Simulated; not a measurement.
# Zr2As: the cost of one run

Method: DFT PBE, scalar-relativistic, plane waves, PAW.

3 further runs of the same task are left out: 3 set aside as unsound or not needed.

## Step 1: The structure to begin with

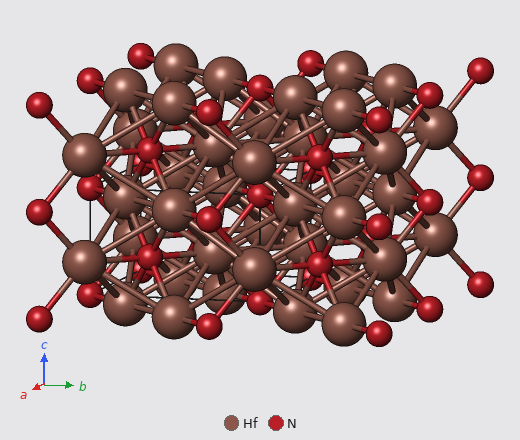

The starting structure, seen slightly off an axis (hafnium brown, nitrogen red). 2×2×2 cells are drawn. Atoms on the faces are drawn again on the opposite ones.

Structure file:

```
Hf N
1.0
     5.35173    0.00000    0.00000
     0.00000    5.35173    0.00000
     0.00000    0.00000    3.26194
Hf N
4 2
Direct
  0.29530 0.29530 0.00000
  0.70470 0.70470 0.00000
  0.79530 0.20470 0.50000
  0.20470 0.79530 0.50000
  0.00000 0.00000 0.00000
  0.50000 0.50000 0.50000
```

It goes back to an entry of the Materials Project, which need not be the stable form.

This cell was relaxed beforehand with the same method: volume 15.57 Å³/atom, gap on the mesh none (metal).

## Step 2: Hf → Zr, N → As: the starting cell

Zr2As starts from the relaxed positions of Hf2N, with all lengths scaled by 1.077, a guess from tabulated radii.

## Step 3: Probe: one point at the start (Zr2As)

input.yaml

```yaml
crystal:
  lattice:
    - [5.7621976543, 0.0, 0.0]
    - [0.0, 5.7621976543, 0.0]
    - [0.0, 0.0, 3.5121250654]
  atoms:
    - { symbol: Zr, position: [0.2953028374, 0.2953028374, 0.0] }
    - { symbol: Zr, position: [0.7046971626, 0.7046971626, 0.0] }
    - { symbol: Zr, position: [0.7953028374, 0.2046971626, 0.5] }
    - { symbol: Zr, position: [0.2046971626, 0.7953028374, 0.5] }
    - { symbol: As, position: [0.0, 0.0, 0.0] }
    - { symbol: As, position: [0.5, 0.5, 0.5] }
basis:
  ecutwfc: 420
kpoints:
  mp_grid: { grid: [4, 4, 6] }
hamiltonian:
  xc: pbe
scf:
  occupations: { method: gaussian, width: 0.1 }
output:
  forces: true
  stress: true
  eigenvalues: true
```

Launch:

```sh
$ dft run input.yaml --threads 1 --pin off --max-ram 2560MiB --backend cpu --events-out ev --progress --plain --runs-dir out
```

Q: Estimate wall time and peak memory on 1 thread of Intel Xeon Platinum 8488C (Sapphire Rapids), shared host.

About 5 s, with a peak of 0.49 GiB.
